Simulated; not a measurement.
# How Mo reflects light

Mo in the cubic space group Im3̄m; a = 3.147 Å. The program computed the response with PBE and spin–orbit coupling, for independent particles, on a mesh of 16 × 16 × 16 k-points. The carriers enter as a Drude term with a damping of 0.05 eV, which is set by hand.

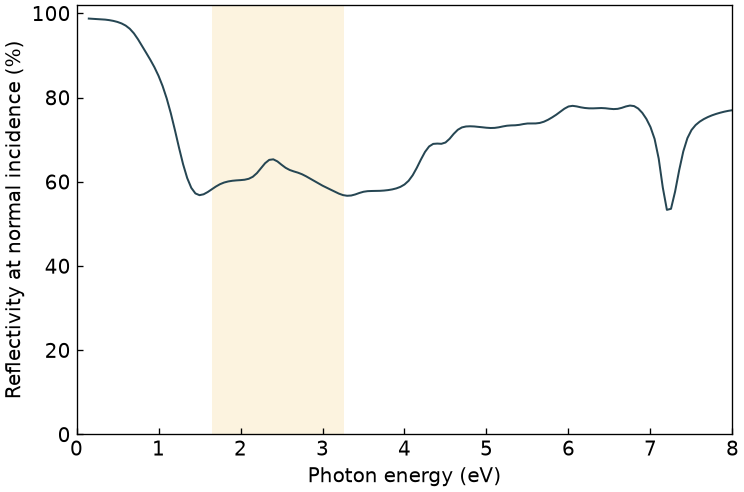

At 0.5 eV the metal reflects 98 % of the light. Within the visible range (shaded) the value runs between 57 and 65 %. It stays above one half up to 8 eV. The carriers alone would have a plasma energy of 8.6 eV; transitions between bands shape the curve as well.

Local fields are left out.

Cost of the run (SCF and optical response, PBE, spin-orbit, Mo, 1 atom, k-mesh 13×13×13, cutoff 420 eV, dense mesh 16×16×16): 42 s of wall time on 4 threads of Arm Neoverse V1, shared host.
